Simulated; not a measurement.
# Which axis? Three views of BaO

BaO, hexagonal, space group P6₃/mmc (No. 194), with a = 3.703 Å and c = 6.472 Å. The picture shows the structure after relaxing cell and atoms with LDA.

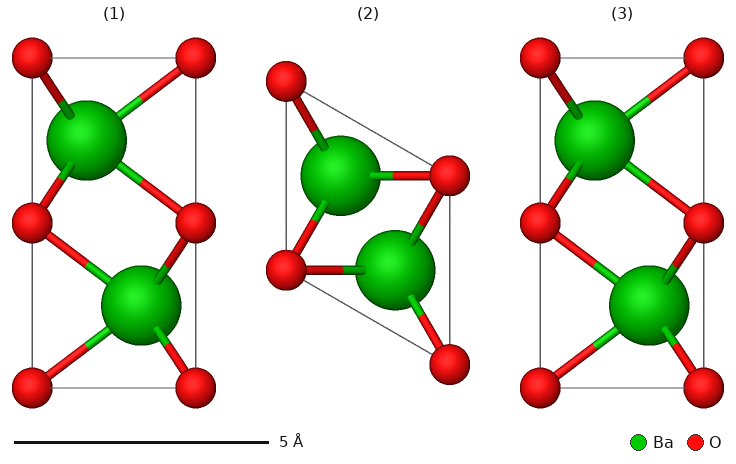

## Exercises

1. Which panel looks down c?

## Answers

1. Panel (2). Down c the outline of a hexagonal cell is a rhombus with angles of 60° and 120°, 3.70 Å on a side. The other two show rectangles of 3.21 by 6.47 Å, since a and b make an angle of 120° and so one of them is seen foreshortened.

Atoms that lie behind one another merge in such a view: the 14 balls drawn show at 8 places down a, 8 places down b and 6 places down c.

BaO normally takes another structure (Fm3̄m).

Measured cost: 3.4 s on 2 threads of Arm Neoverse V2, shared host (cell relaxation, LDA, BaO, 4 atoms, k-mesh 9×9×4, cutoff 420 eV).
